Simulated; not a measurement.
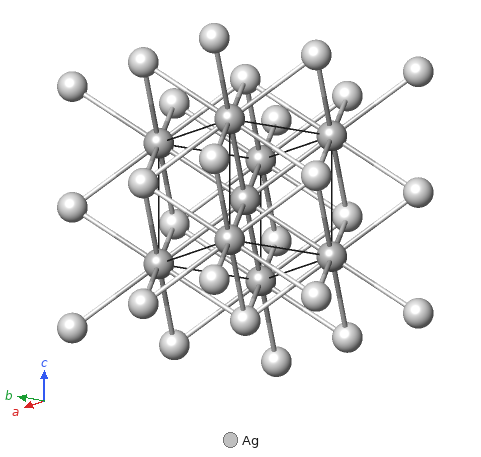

View from a general direction, drawn as a ball-and-stick model. Lines trace the edges of the conventional unit cell. Atoms outside the box are added where they are bonded to one inside, in fainter colours.

What structure is drawn here?

The element is silver. The atoms follow space group Im-3m (No. 229); the Bravais lattice is body-centred cubic. This arrangement goes by the name body-centred cubic (W type). The cell holds two atoms. Ag is linked to eight Ag in a cubic arrangement. Not all metal-metal contacts are counted. The bonds build a three-dimensional framework.

The cell started as a structure listed in the Materials Project. The geometry comes from a coarse first relaxation with the program, DFT LDA, scalar-relativistic, plane waves, PAW.

Time and hardware: the LDA cell relaxation behind this took 3.2 s on one thread of Intel Xeon Platinum 8259CL (Skylake/Cascade Lake), with a peak memory of 0.33 GiB. The host was shared, and the program was a development build.
